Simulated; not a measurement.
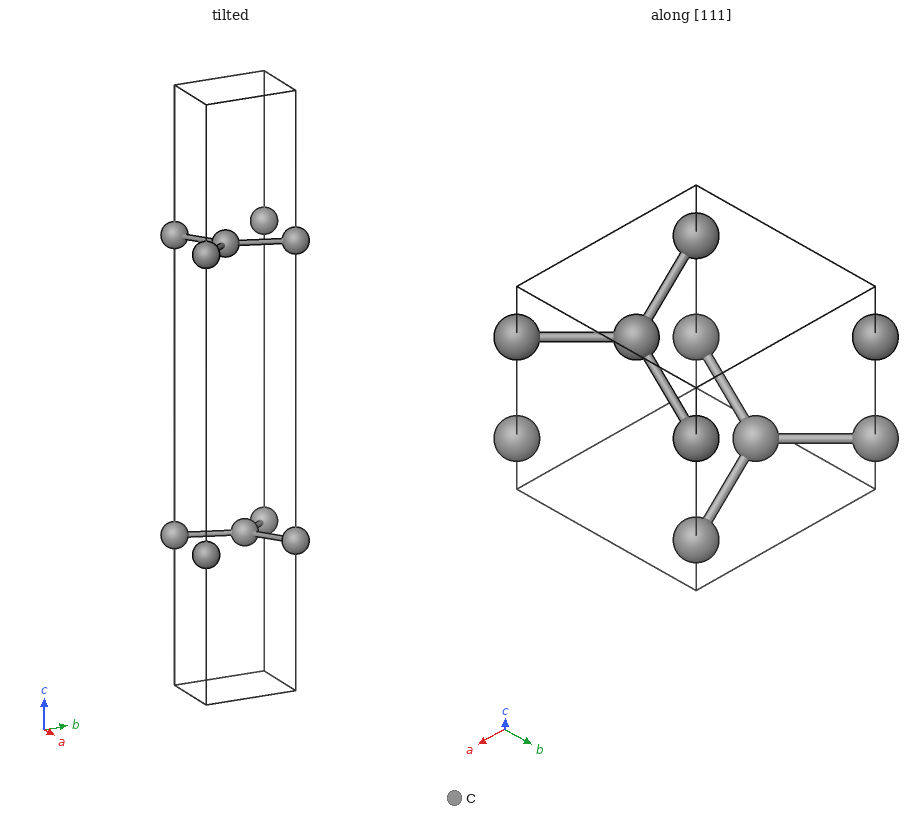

Shown here is a ball-and-stick view of the crystal, taken slightly off an axis and along [111]. The parallelepiped is the simulation cell.

- The element is carbon.
- The cell holds four atoms.
- About every C there are three C in a trigonal planar arrangement.
- The bonds build C layers parallel to (001).

The structure was taken from a structure as deposited in the Crystallography Open Database. Earlier steps of the study may have refined or changed the cell and positions. The program was used for an electronic-structure calculation on it.
